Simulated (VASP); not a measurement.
# Sr₂CuO₃: crystal structure

Sr₂CuO₃ in the orthorhombic space group Immm, with a = 3.498 Å, b = 3.919 Å and c = 12.606 Å. This is the relaxed structure, by r²SCAN with rVV10 dispersion in VASP.

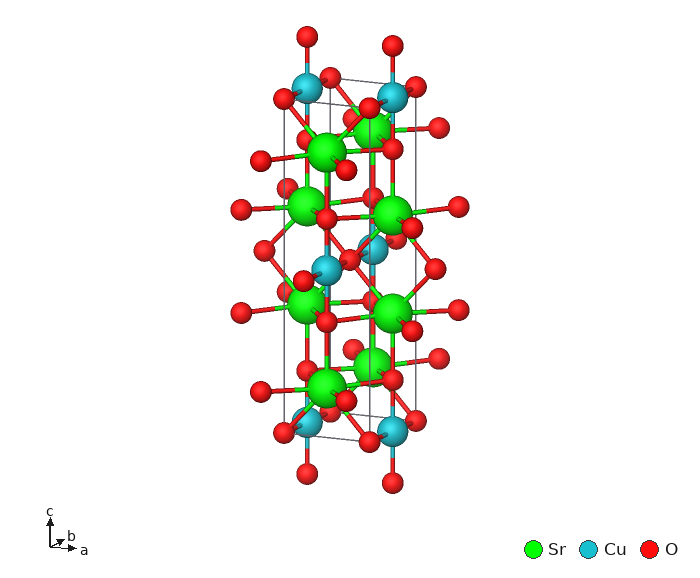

Thin lines mark the conventional cell. Atoms beyond the cell are drawn where they complete the neighbours of those inside.

Around each Sr lie seven O, three at 2.50–2.55 Å and four at 2.63 Å. Around each Cu lie four O, in a flat square, 1.95–1.96 Å away. The bonds link all atoms into one three-dimensional net.

With 2 formula units in a cell of 172.8 Å³ the density is 5.51 g/cm³.

Measured cost: 22 min on 8 MPI ranks of Intel Xeon 6975P-C (Granite Rapids), shared host (VASP, cell relaxation, r2SCAN+rVV10, spin-polarised, Sr2CuO3, 6 atoms, k-mesh 8×8×8, cutoff 520 eV).
